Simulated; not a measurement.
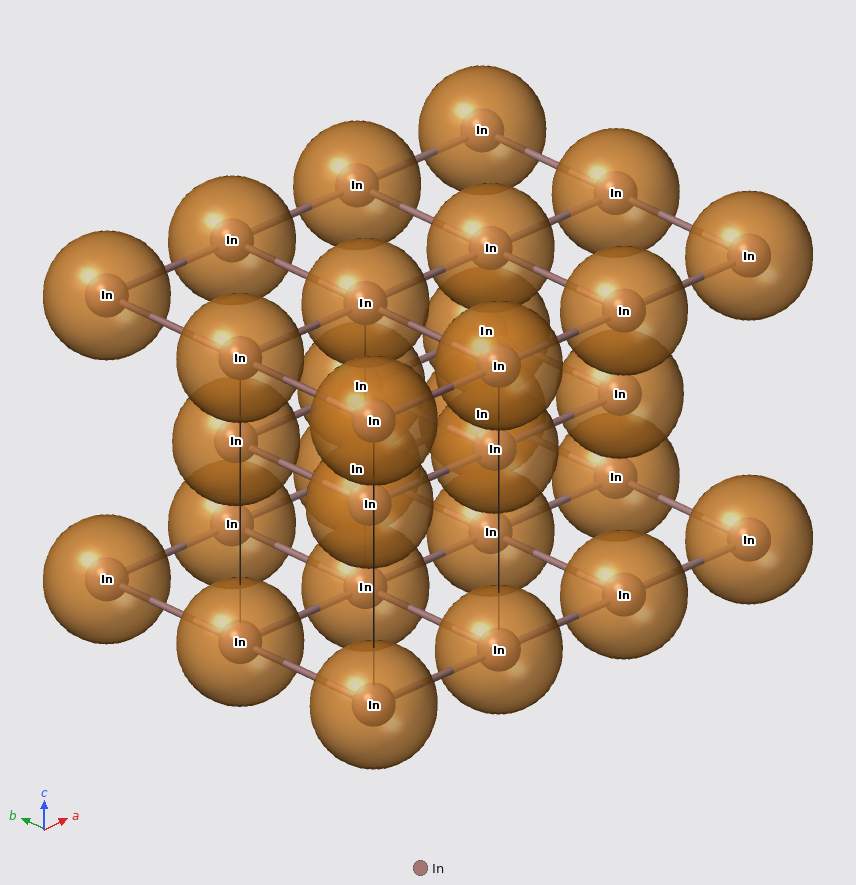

The picture shows: In. Isosurface of the valence charge density (pseudo) at 0.4 e/Å³ (orange), seen at an oblique angle. Sticks mark near contacts.

Space group Immm; changed on purpose from its base cell (strain +e along x and -e along y -0.0467, strain +e along z and -e/2 along x and y +0.0700); computed without spin polarisation.

The calculation used DFT LDA, scalar-relativistic, plane waves, PAW.

The density is the valence pseudo-density of a PAW calculation; it isn't the true density close to the nuclei.

**How is the density connected at this value?**

At this value the density breaks into separate islands; it holds about 75 % of the electrons treated as valence (semicore included). It bridges none of the near contacts. It is pinched off along the shortest In–In (2.89 Å) and In–In (3.19 Å) contacts. On the grid the lowest density along these lines, outside the cores, is 0.25 e/Å³ (In–In, 2.89 Å) and 0.16 e/Å³ (In–In, 3.19 Å).

The LDA single point behind this needed 40 s on one thread of Arm Neoverse N1, with a peak memory of 0.55 GiB. The command was `dft run input.yaml --threads 1 --pin off --max-ram 2048MiB --backend cpu --events-out ev --progress --plain --runs-dir out`. The host was shared with other jobs. The program was a development build.
